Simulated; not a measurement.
**Ag: other elements on the same sites**

What happens to the structure of Ag under Ag → Li; Ag → K? Each swap replaces an element on all its sites; cell and atoms are relaxed again.

Computed with an electronic-structure code (DFT PBEsol, scalar-relativistic, plane waves, PAW, unless a step's input says otherwise).

1 further run of the same task is left out (set aside as unsound or not needed).

### 1 Starting point

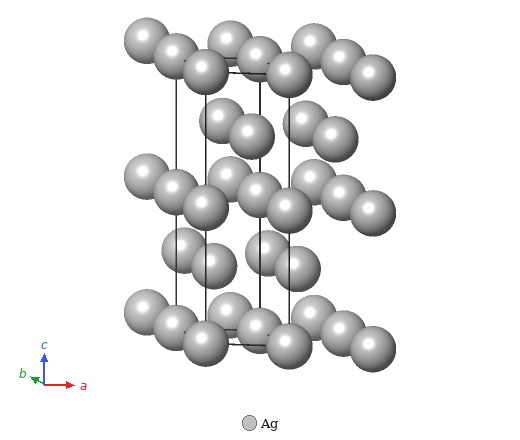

The starting structure, seen slightly off an axis (silver light grey). 2×2×1 cells are drawn. Atoms on the faces are drawn again on the opposite ones.

Coordinates:

```
CELL_PARAMETERS angstrom
2.86746 0.00000 0.00000
-1.43373 2.48330 0.00000
0.00000 0.00000 9.36508
ATOMIC_POSITIONS crystal
Ag 0.00000 0.00000 0.00000
Ag 0.00000 0.00000 0.50000
Ag 0.33333 0.66667 0.25000
Ag 0.66667 0.33333 0.75000
```

It goes back to an entry of the Materials Project, which need not be the stable form.

It is the result of an earlier relaxation at this level (volume 16.67 Å³/atom; gap on the mesh: none (metal)).

### 2 Ag → Li: the starting cell

The start of Li: fractional positions of relaxed Ag, cell scaled by 0.919, a guess from tabulated radii.

### 3 A first look at the start (Li)

The input, input.yaml:

```yaml
crystal:
  lattice:
    - [2.6356741165, 0.0, 0.0]
    - [-1.3178370582, 2.282560741, 0.0]
    - [0.0, 0.0, 8.608064674]
  atoms:
    - { symbol: Li, position: [0.0, 0.0, 0.0] }
    - { symbol: Li, position: [0.0, 0.0, 0.5] }
    - { symbol: Li, position: [0.3333333333, 0.6666666667, 0.25] }
    - { symbol: Li, position: [0.6666666667, 0.3333333333, 0.75] }
basis:
  ecutwfc: 420
kpoints:
  mp_grid: { grid: [6, 6, 2] }
hamiltonian:
  xc: pbesol
scf:
  occupations: { method: gaussian, width: 0.1 }
output:
  forces: true
  stress: true
  eigenvalues: true
```

Started as:

```
$ dft run input.yaml --threads 1 --pin off --max-ram 2560MiB --backend cpu --events-out ev --progress --plain --runs-dir out
```

Output, shortened:

```text
[...]
SCF converged after 6 iterations
Free energy (F): -811.158610 eV
[...]
E sigma→0 (E₀):  -811.151304 eV
Entropy (-TS):   -0.014612 eV (-3.653 meV/atom)
Fermi energy:    2.591738 eV
[...]
--- Forces (eV/Å), atoms counted from 1 ---
  atom   1  Li     0.00000000     0.00000000     0.00000000
  atom   2  Li     0.00000000    -0.00000000     0.00000000
  atom   3  Li    -0.00000000     0.00000000     0.00000000
  atom   4  Li     0.00000000     0.00000000    -0.00000000
[...]
--- Stress (GPa, compression-positive) ---
       13.474673      -0.000000       0.000000
       -0.000000      13.474673       0.000000
        0.000000       0.000000      11.398458
  P = ⅓ Tr σ = 12.7826 GPa (127.826 kbar)
--- Band table (eV; the first three rows and the last of 14) ---
  k-point 0: bands = ["-42.5423", "-42.4925", "-42.4919", "-42.4420", "-1.2577", "-0.0285", "-0.0266", "2.5007", "7.5173", "13.6857"]
[...]
```

Wall time 0.45 s (1 thread of Arm Neoverse V2, shared host); peak memory 0.25 GiB.

Read-out: pressure 12.8 GPa, largest force 0.00 eV/Å, gap on this mesh none (metal). With stress or forces this large, a rough relaxation on a coarse mesh goes ahead of the careful one.

### 4 A loose first relaxation (Li)

Changes to input.yaml since step 3:

```diff
@@ -13,3 +13,3 @@
 kpoints:
-  mp_grid: { grid: [6, 6, 2] }
+  mp_grid: { grid: [12, 12, 4] }
 hamiltonian:
@@ -22 +22,6 @@
   eigenvalues: true
+relax:
+  adjacent_minimum: "off"
+  f_tol: 0.05
+  max_steps: 60
+  cell: { stress_tol: 0.5 }
```

Started as:

```
$ dft run input.yaml --threads 1 --pin off --max-ram 2560MiB --backend cpu --events-out ev --progress --plain --runs-dir out
```

Output:

```text
Warning: RAYON_NUM_THREADS=1 ignored (pool sized by the plan → 1); use --threads N
Engine: dft, aarch64-unknown-linux-gnu
Pseudopotentials: kind: paw
Pseudopotential: Li, paw, valence charge 3, recommended cutoff 420 eV (normal), Li.paw
Functional definition: PBEsol
  exchange = pbesol_x
  correlation = pbesol_c
Crystal: 4 atoms, lattice volume = 51.787 Å³
Basis set: ecut = 420 eV, 1031 PW (Γ), exchange–correlation on 36×36×120 points (8 copies of the dense FFT grid, shifted against one another)
Bands: 10, of which v1, the nominal top of the filled ones, is band 6 counted from 1 (5 counted from 0)
Symmetry: 24 space group operations
Space group: P63/mmc (ITA 194), of the structure as read, at distance tolerance 3.7e-5 Å
k-points: 57 of 576
Non-local potential: Li, projectors of the file, l = 0: 3, l = 1: 2, l = 2: 1
PAW form: soft (Blöchl's): semilocal exchange-correlation on the pseudo side does not see the compensation charge
PAW one-centre angular grid: Li, 110 points (default); XC on 64 Gauss nodes
Initial density: superposition of atomic densities (neutral atoms: chi_scale 0, normalization atom), corrected by the library's trained network
Initial wavefunctions: pseudopotential atomic-orbital guess
Functional: x = pbesol(κ = 0.804, μ = 0.12345679012345678), c = pbesol(β = 0.046)
SCF iter   1: F=—  HF=-811.181770 eV  |F-HF|=—  |Δ(HF+E_count)|=         —  Δρ=2.10e-3  dr2=1.04e-3  ethr=1.77e-3  ⟨swp⟩=4.2  Hψ=3087  notcnv=0
preconditioner: auto → none  [metal: Δε(μ)=0.026 eV  Ē_g=5.219 eV  σ=0.100 eV  W_gap=0.14  n_scr=4 (ndim 8)  ℏωp=10.3 eV  f_vac=0.000  D(μ)=1.43/eV (n_scr^D=6)  sad-step TF]
SCF iter   2: F=—  HF=-811.179464 eV  |F-HF|=—  |Δ(HF+E_count)|=   2.31e-3  Δρ=1.03e-3  dr2=3.14e-4  ethr=8.67e-6  ⟨swp⟩=2.0  Hψ=1314  notcnv=0
SCF iter   3: F=—  HF=-811.179028 eV  |F-HF|=—  |Δ(HF+E_count)|=   4.36e-4  Δρ=1.22e-4  dr2=1.19e-5  ethr=2.61e-6  ⟨swp⟩=2.0  Hψ=895  notcnv=0  defer=1
SCF iter   4: F=—  HF=-811.179043 eV  |F-HF|=—  |Δ(HF+E_count)|=   1.46e-5  Δρ=4.72e-5  dr2=2.54e-6  ethr=9.94e-8  ⟨swp⟩=1.8  Hψ=632  notcnv=0  defer=1
SCF iter   5: F=—  HF=-811.179042 eV  |F-HF|=—  |Δ(HF+E_count)|=   3.11e-7  Δρ=2.08e-5  dr2=4.79e-7  ethr=2.12e-8  ⟨swp⟩=1.0  Hψ=551  notcnv=0  defer=1
SCF iter   6: F=-811.179042 eV  HF=-811.179042 eV  |F-HF|=8.79e-9  |Δ(HF+E_count)|=   7.77e-8  Δρ=4.31e-6  dr2=1.94e-8  ethr=8.33e-10  ⟨swp⟩=3.8  Hψ=1690  notcnv=0
SCF 1 converged in 6 iterations: F = -811.179042 eV  dr2 = 1.94e-8
relax step   1: F+E_penalty+E_count = -811.17904218 eV  Δ(F+E_penalty+E_count) = +0.000e0 eV  max|allowed force component| = 1.850e-17 eV/Å  Δτ_max = 0.0000 Å  P = +12.729 GPa  Ω = 51.787 Å³  (6 SCF iters, dr2 threshold 1.00e-7 eV, accepted)
Crystal: 4 atoms, lattice volume = 59.597 Å³
Basis set: ecut = 420 eV, 1171 PW (Γ), exchange–correlation on 36×36×120 points (8 copies of the dense FFT grid, shifted against one another)
Initial density: handed on by an earlier stage of this run
Initial wavefunctions: those handed on with the density
iter 1 solved again at ethr=2.12e-5 eV; its pass at ethr=3.10e-3 eV (dr2=2.54e-3 eV) is discarded
SCF iter   1: F=—  HF=-811.645857 eV  |F-HF|=—  |Δ(HF+E_count)|=         —  Δρ=1.97e-3  dr2=2.56e-3  ethr=2.12e-5  ⟨swp⟩=2.0  Hψ=4798  notcnv=0
preconditioner: auto → none  [metal: Δε(μ)=0.049 eV  Ē_g=4.850 eV  σ=0.100 eV  W_gap=0.27  n_scr=4 (ndim 8)  ℏωp=9.6 eV  f_vac=0.000  D(μ)=1.47/eV (n_scr^D=6)]
SCF iter   2: F=—  HF=-811.645117 eV  |F-HF|=—  |Δ(HF+E_count)|=   7.39e-4  Δρ=9.80e-4  dr2=6.17e-4  ethr=2.12e-5  ⟨swp⟩=1.0  Hψ=570  notcnv=0
SCF iter   3: F=—  HF=-811.644900 eV  |F-HF|=—  |Δ(HF+E_count)|=   2.18e-4  Δρ=4.99e-5  dr2=1.42e-6  ethr=5.14e-6  ⟨swp⟩=1.9  Hψ=782  notcnv=0
SCF iter   4: F=—  HF=-811.644898 eV  |F-HF|=—  |Δ(HF+E_count)|=   2.40e-6  Δρ=1.64e-5  dr2=3.15e-7  ethr=3.33e-9  ⟨swp⟩=5.3  Hψ=2831  notcnv=0
SCF iter   5: F=-811.644897 eV  HF=-811.644897 eV  |F-HF|=1.69e-9  |Δ(HF+E_count)|=   4.83e-8  Δρ=2.93e-6  dr2=6.68e-9  ethr=2.62e-9  ⟨swp⟩=2.4  Hψ=1770  notcnv=0
SCF 2 converged in 5 iterations: F = -811.644897 eV  dr2 = 6.68e-9
relax step   2: F+E_penalty+E_count = -811.64489750 eV  Δ(F+E_penalty+E_count) = -4.659e-1 eV  max|allowed force component| = 1.156e-17 eV/Å  Δτ_max = 0.0000 Å  P = +6.887 GPa  Ω = 59.597 Å³  energy of the carried Pulay correction = -2.736e-4 eV  (5 SCF iters, dr2 threshold 4.00e-7 eV, accepted)
Crystal: 4 atoms, lattice volume = 68.015 Å³
Basis set: ecut = 420 eV, 1315 PW (Γ), exchange–correlation on 36×36×120 points (8 copies of the dense FFT grid, shifted against one another)
iter 1 solved again at ethr=1.38e-5 eV; its pass at ethr=3.10e-3 eV (dr2=1.66e-3 eV) is discarded
SCF iter   1: F=—  HF=-811.900538 eV  |F-HF|=—  |Δ(HF+E_count)|=         —  Δρ=1.44e-3  dr2=1.67e-3  ethr=1.38e-5  ⟨swp⟩=1.1  Hψ=5124  notcnv=0
preconditioner: auto → none  [metal: Δε(μ)=0.029 eV  Ē_g=4.518 eV  σ=0.100 eV  W_gap=0.16  n_scr=6 (ndim 8)  ℏωp=9.0 eV  f_vac=0.000  D(μ)=1.52/eV (n_scr^D=6)]
SCF iter   2: F=—  HF=-811.899770 eV  |F-HF|=—  |Δ(HF+E_count)|=   7.68e-4  Δρ=7.11e-4  dr2=4.01e-4  ethr=1.38e-5  ⟨swp⟩=1.0  Hψ=570  notcnv=0
SCF iter   3: F=—  HF=-811.899531 eV  |F-HF|=—  |Δ(HF+E_count)|=   2.38e-4  Δρ=4.27e-5  dr2=4.27e-7  ethr=3.34e-6  ⟨swp⟩=2.0  Hψ=798  notcnv=0
SCF iter   4: F=—  HF=-811.899503 eV  |F-HF|=—  |Δ(HF+E_count)|=   2.83e-5  Δρ=7.55e-6  dr2=1.38e-7  ethr=3.33e-9  ⟨swp⟩=6.3  Hψ=3069  notcnv=0
SCF iter   5: F=-811.899503 eV  HF=-811.899503 eV  |F-HF|=1.11e-8  |Δ(HF+E_count)|=   5.77e-8  Δρ=2.52e-6  dr2=8.93e-9  ethr=1.15e-9  ⟨swp⟩=2.4  Hψ=1863  notcnv=0
SCF 3 converged in 5 iterations: F = -811.899503 eV  dr2 = 8.93e-9
relax step   3: F+E_penalty+E_count = -811.89950309 eV  Δ(F+E_penalty+E_count) = -2.546e-1 eV  max|allowed force component| = 3.296e-17 eV/Å  Δτ_max = 0.0000 Å  P = +3.114 GPa  Ω = 68.015 Å³  energy of the carried Pulay correction = -5.085e-4 eV  (5 SCF iters, dr2 threshold 4.00e-7 eV, accepted)
Crystal: 4 atoms, lattice volume = 77.633 Å³
Basis set: ecut = 420 eV, 1509 PW (Γ), exchange–correlation on 36×36×120 points (8 copies of the dense FFT grid, shifted against one another)
iter 1 solved again at ethr=9.70e-6 eV; its pass at ethr=3.10e-3 eV (dr2=1.16e-3 eV) is discarded
SCF iter   1: F=—  HF=-812.002660 eV  |F-HF|=—  |Δ(HF+E_count)|=         —  Δρ=1.10e-3  dr2=1.17e-3  ethr=9.70e-6  ⟨swp⟩=1.9  Hψ=5580  notcnv=0
preconditioner: auto → none  [metal: Δε(μ)=0.005 eV  Ē_g=4.199 eV  σ=0.100 eV  W_gap=0.03  n_scr=6 (ndim 8)  ℏωp=8.4 eV  f_vac=0.000  D(μ)=1.63/eV (n_scr^D=6)]
SCF iter   2: F=—  HF=-812.001822 eV  |F-HF|=—  |Δ(HF+E_count)|=   8.38e-4  Δρ=5.41e-4  dr2=2.81e-4  ethr=9.70e-6  ⟨swp⟩=1.0  Hψ=570  notcnv=0
SCF iter   3: F=—  HF=-812.001511 eV  |F-HF|=—  |Δ(HF+E_count)|=   3.12e-4  Δρ=4.00e-5  dr2=3.52e-7  ethr=2.34e-6  ⟨swp⟩=2.3  Hψ=793  notcnv=0
SCF iter   4: F=-812.001510 eV  HF=-812.001510 eV  |F-HF|=1.06e-8  |Δ(HF+E_count)|=   2.95e-7  Δρ=2.12e-6  dr2=4.75e-9  ethr=2.93e-9  ⟨swp⟩=5.5  Hψ=2814  notcnv=0
SCF 4 converged in 4 iterations: F = -812.001510 eV  dr2 = 4.75e-9
relax step   4: F+E_penalty+E_count = -812.00151023 eV  Δ(F+E_penalty+E_count) = -1.020e-1 eV  max|allowed force component| = 2.718e-17 eV/Å  Δτ_max = 0.0000 Å  P = +0.506 GPa  Ω = 77.633 Å³  energy of the carried Pulay correction = -7.239e-4 eV  (4 SCF iters, dr2 threshold 4.00e-7 eV, accepted)
Crystal: 4 atoms, lattice volume = 79.821 Å³
Basis set: ecut = 420 eV, 1569 PW (Γ), exchange–correlation on 36×36×120 points (8 copies of the dense FFT grid, shifted against one another)
iter 1 solved again at ethr=2.65e-7 eV; its pass at ethr=3.10e-3 eV (dr2=3.18e-5 eV) is discarded
SCF iter   1: F=—  HF=-812.005435 eV  |F-HF|=—  |Δ(HF+E_count)|=         —  Δρ=1.94e-4  dr2=3.61e-5  ethr=2.65e-7  ⟨swp⟩=3.0  Hψ=5447  notcnv=0
preconditioner: auto → none  [metal: Δε(μ)=0.013 eV  Ē_g=4.134 eV  σ=0.100 eV  W_gap=0.07  n_scr=6 (ndim 8)  ℏωp=8.3 eV  f_vac=0.000  D(μ)=1.64/eV (n_scr^D=6)]
SCF iter   2: F=—  HF=-812.005359 eV  |F-HF|=—  |Δ(HF+E_count)|=   7.59e-5  Δρ=9.56e-5  dr2=8.77e-6  ethr=2.65e-7  ⟨swp⟩=1.0  Hψ=570  notcnv=0
SCF iter   3: F=-812.005347 eV  HF=-812.005347 eV  |F-HF|=8.85e-9  |Δ(HF+E_count)|=   1.17e-5  Δρ=6.24e-6  dr2=1.24e-8  ethr=3.33e-9  ⟨swp⟩=3.3  Hψ=2339  notcnv=0
SCF 5 converged in 3 iterations: F = -812.005347 eV  dr2 = 1.24e-8
relax step   5: F+E_penalty+E_count = -812.00534691 eV  Δ(F+E_penalty+E_count) = -3.837e-3 eV  max|allowed force component| = 4.048e-18 eV/Å  Δτ_max = 0.0000 Å  P = +0.068 GPa  Ω = 79.821 Å³  energy of the carried Pulay correction = -7.668e-4 eV  (3 SCF iters, dr2 threshold 4.00e-7 eV, accepted)
Basis set: ecut = 420 eV, 1569 PW (Γ), exchange–correlation on 48×48×144 points (8 copies of the dense FFT grid, shifted against one another)
Initial wavefunctions: pseudopotential atomic-orbital guess (no wavefunctions were taken with the density)
iter 1 solved again at ethr=1.93e-7 eV; its pass at ethr=3.10e-3 eV (dr2=2.31e-5 eV) is discarded
SCF iter   1: F=—  HF=-812.008657 eV  |F-HF|=—  |Δ(HF+E_count)|=         —  Δρ=1.07e-3  dr2=2.32e-5  ethr=1.93e-7  ⟨swp⟩=2.0  Hψ=4422  notcnv=0
SCF iter   2: F=—  HF=-812.009198 eV  |F-HF|=—  |Δ(HF+E_count)|=   5.42e-4  Δρ=5.35e-4  dr2=5.83e-6  ethr=1.93e-7  ⟨swp⟩=2.0  Hψ=920  notcnv=0
SCF iter   3: F=—  HF=-812.009263 eV  |F-HF|=—  |Δ(HF+E_count)|=   6.48e-5  Δρ=4.33e-5  dr2=8.99e-8  ethr=4.86e-8  ⟨swp⟩=2.0  Hψ=928  notcnv=0
SCF iter   4: F=—  HF=-812.009265 eV  |F-HF|=—  |Δ(HF+E_count)|=   2.26e-6  Δρ=1.02e-6  dr2=1.89e-9  ethr=3.33e-11  ⟨swp⟩=2.1  Hψ=2080  notcnv=0
SCF iter   5: F=-812.009265 eV  HF=-812.009265 eV  |F-HF|=4.28e-10  |Δ(HF+E_count)|=  5.03e-10  Δρ=4.33e-7  dr2=6.44e-10  ethr=1.58e-11  ⟨swp⟩=1.9  Hψ=1699  notcnv=0
SCF 6 converged in 5 iterations: F = -812.009265 eV  dr2 = 6.44e-10
relax step   6: F+E_penalty+E_count = -812.00926534 eV  Δ(F+E_penalty+E_count) = -3.918e-3 eV  max|allowed force component| = 6.361e-18 eV/Å  Δτ_max = 0.0000 Å  P = +0.164 GPa  Ω = 79.821 Å³  stress off target by 1.74e-1 GPa  SCF on the basis re-selected at this cell (its energy is not comparable with the rows above)  (5 SCF iters)
basis re-selected at this cell: Δ(F+E_penalty+E_count) = -3.918e-3 eV, ΔP = +0.097 GPa vs the last step (what re-selecting the basis moved, of the pressure what is left beyond the Pulay correction that the steps carried, after the strain that the cell walked since its last selection, with what the two solves' SCF thresholds leave and, on support functions, any second-order correction that the steps lacked; it is no measure of the basis error at this ecutwfc). The dense FFT grid was sized anew with the basis: this SCF ran on 24×24×72 points, the steps before it on 18×18×60, so part of this shift can come from that change (see relax.cell in the input reference). This SCF's stress stands 1.74e-1 GPa from its target on what of the cell is left free (relax.cell.stress_tol is 5.00e-1 GPa) and its largest allowed force component is 6.36e-18 eV/Å (relax.f_tol is 5.00e-2 eV/Å): within both
SCF converged after 5 iterations
Free energy (F): -812.009265 eV
Harris-Foulkes:  -812.009265 eV  (|F-HF|=4.28e-10)
Internal energy: -812.001070 eV  (E = F + TS)
E sigma→0 (E₀):  -812.005167 eV
Entropy (-TS):   -0.008196 eV (-2.049 meV/atom)
Fermi energy:    1.036368 eV
--- Per-component energies (eV) ---
  E_band       = -359.854558
  E_kinetic    = 84.877176
  E_local      = -526.013253  (includes V_loc(G=0)·N_el)
  E_nonlocal   = -132.759271
  E_hartree    = 155.911408
  E_xc         = -39.661661
  E_vxc        = -51.354029  (∫ρ·V_xc dr)
  E_paw        = -78.362957  (= ΣΔE_a)
  E_vpaw       = -46.428030  (= ΣTr[D̂ρ^β])
  E_aug_tail   = 0.000049  (compensation charges beyond the density's cutoff)
  E_ewald      = -275.992560
  E_smearing   = -0.008196  (= −TS)
  E_closure    = 0.000000  (closes the sum)
  Σ components = -812.009265   (vs F -812.009265, Δ=0.00e0)
--- Forces (eV/Å), atoms counted from 1 ---
  atom   1  Li     0.00000000     0.00000000    -0.00000000
  atom   2  Li     0.00000000     0.00000000     0.00000000
  atom   3  Li    -0.00000000     0.00000000     0.00000000
  atom   4  Li     0.00000000    -0.00000000    -0.00000000
  max |Σ_I F_I| component: 2.31e-18 eV/Å
--- Stress (GPa, compression-positive) ---
        0.173835      -0.000000       0.000000
       -0.000000       0.173835      -0.000000
        0.000000      -0.000000       0.145158
  P = ⅓ Tr σ = 0.1643 GPa (1.643 kbar)
--- Band table (eV; the first three rows and the last of 57) ---
  k-point 0: bands = ["-44.8392", "-44.8293", "-44.8282", "-44.8183", "-2.5132", "-1.3798", "-1.3783", "1.0984", "4.1126", "9.2785"]
  k-point 1: bands = ["-44.8384", "-44.8328", "-44.8247", "-44.8191", "-2.4422", "-1.8740", "-0.7524", "0.7150", "4.6677", "7.4929"]
  k-point 2: bands = ["-44.8362", "-44.8362", "-44.8213", "-44.8213", "-2.2290", "-2.2290", "-0.0212", "-0.0212", "5.9164", "5.9164"]
  k-point 56: bands = ["-44.8148", "-44.8148", "-44.8137", "-44.8137", "2.6055", "2.6055", "3.2629", "3.2629", "3.5419", "3.5419"]
--- Relaxed structure (5 steps of the walk, 5 accepted, 1 SCFs on fresh bases) ---
  F+E_penalty+E_count = -812.00926534 eV   max|allowed force component| = 6.361e-18 eV/Å   (the final SCF, on the basis selected at the relaxed cell)
  cell:  # Å, volume = 79.8210 Å³
    - [3.053531626324071, -3.344409497235757e-11, -1.6393150635823276e-28]
    - [-1.526765813133072, 2.6444359596725793, 1.2961951454199206e-17]
    - [-7.116385467890574e-33, 4.88825179608349e-17, 9.88511697285686]
  atoms:
    - { symbol: Li, position: [-8.531364354717334e-34, -9.184662445685706e-35, -1.187138411496145e-36] }
    - { symbol: Li, position: [-7.703719777548943e-34, 0.0, 0.49999999999999994] }
    - { symbol: Li, position: [0.3333333333333333, 0.6666666666666666, 0.24999999999999997] }
    - { symbol: Li, position: [0.6666666666666666, 0.33333333333333326, 0.75] }
```

Wall time 9.7 s (1 thread of Arm Neoverse V2, shared host); peak memory 0.33 GiB.

The steps of the relaxation:

| step | energy from step 1 (eV/cell) | largest force component (eV/Å) | pressure (GPa) | volume (Å³) |
| --- | --- | --- | --- | --- |
| 1 | 0.0000 | 0.0000 | 12.73 | 51.79 |
| 2 | -0.4659 | 0.0000 | 6.89 | 59.60 |
| 3 | -0.7205 | 0.0000 | 3.11 | 68.01 |
| 4 | -0.8225 | 0.0000 | 0.51 | 77.63 |
| 5 | -0.8263 | 0.0000 | 0.07 | 79.82 |
| 6 | -0.8302 | 0.0000 | 0.16 | 79.82 |

Step 1 is the start. Step 6 repeats the geometry before it on a plane-wave basis chosen anew for that cell, so its energy need not be comparable with the rows above.

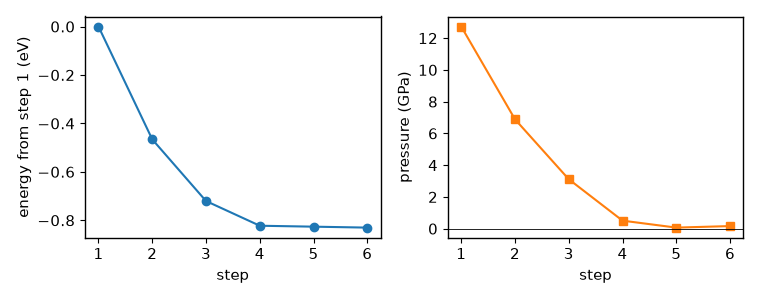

Energy and pressure along the relaxation.

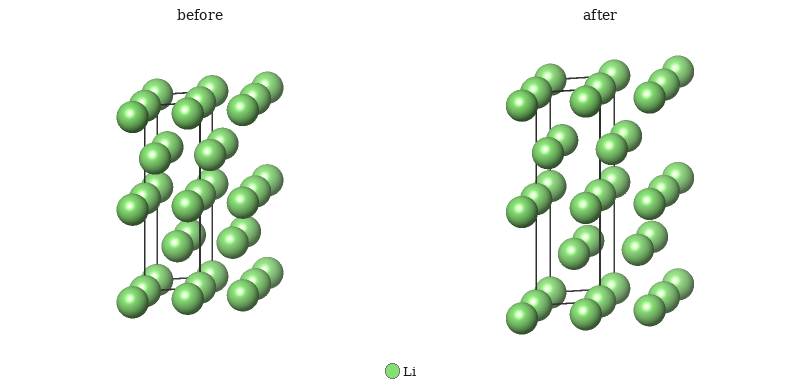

Before and after, at one scale.

|  | before | after | change |
| --- | --- | --- | --- |
| a (Å) | 2.636 | 3.054 | +15.9 % |
| b (Å) | 2.636 | 3.054 | +15.9 % |
| c (Å) | 8.608 | 9.885 | +14.8 % |
| volume (Å³/atom) | 12.95 | 19.96 | +54.1 % |
| shortest distance (Å) | 2.636 | 3.036 | +15.2 % |
| space group (0.01 Å) | P6_3/mmc | P6_3/mmc | same |

Forces and stress were held to the start's 24 operations: a distortion of lower symmetry was not tested.

[end of part 1 of 3]
